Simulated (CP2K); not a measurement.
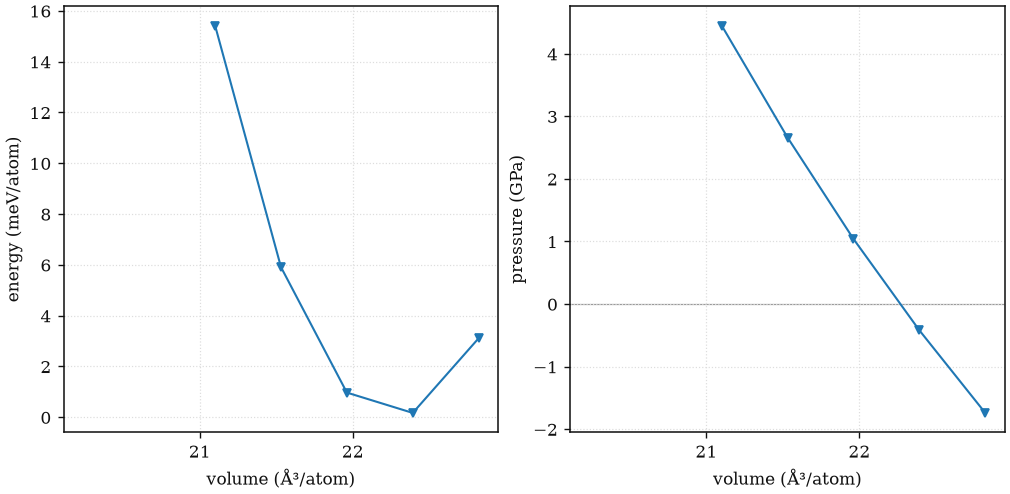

The picture above shows the energy and pressure against volume for As, space group R-3m (No. 166).

Starting cell:
```xyz
2
Lattice="4.1310 0.0000 0.0000 2.4184 3.3491 0.0000 2.4184 1.2367 3.1124" Properties=species:S:1:pos:R:3 pbc="T T T"
As    2.0267    1.0364    0.7034
As    6.9411    3.5494    2.4090
```

Calculation (CP2K 2026.2): DFT in Gaussian orbitals with a plane-wave density, no spin polarisation; energies at scaled volumes of the given cell, shape and fractions fixed, counted from the fit's minimum, third-order Birch-Murnaghan fit. Level: PBEsol.

k mesh 9×9×9; occupations Fermi–Dirac; smearing width 0.05 eV; potentials GTH PBE with UZH TZVP basis; density cutoff 6123 eV; program settings ngrids 5, basis sets As TZVP-MOLOPT-PBE-GTH-q5, cutoff ry 450 Ry, rel cutoff ry 60 Ry.

The points at volume 20.24 Å³/atom and 20.67 Å³/atom are left out of the plot. What values does the calculation give there?

| volume (Å³/atom) | energy (meV/atom) | pressure (GPa) |
| --- | --- | --- |
| 20.24 | 50.12 | 8.60 |
| 20.67 | 29.98 | 6.42 |

Limits of the calculation: shape and atomic fractions are frozen while scaling, which makes layered, chain and framework solids too stiff.

Cost: the PBEsol equation of state behind this (2 atoms in its input) took 1.7 min of wall time on one thread of Arm Neoverse V2. The host was shared with other jobs.
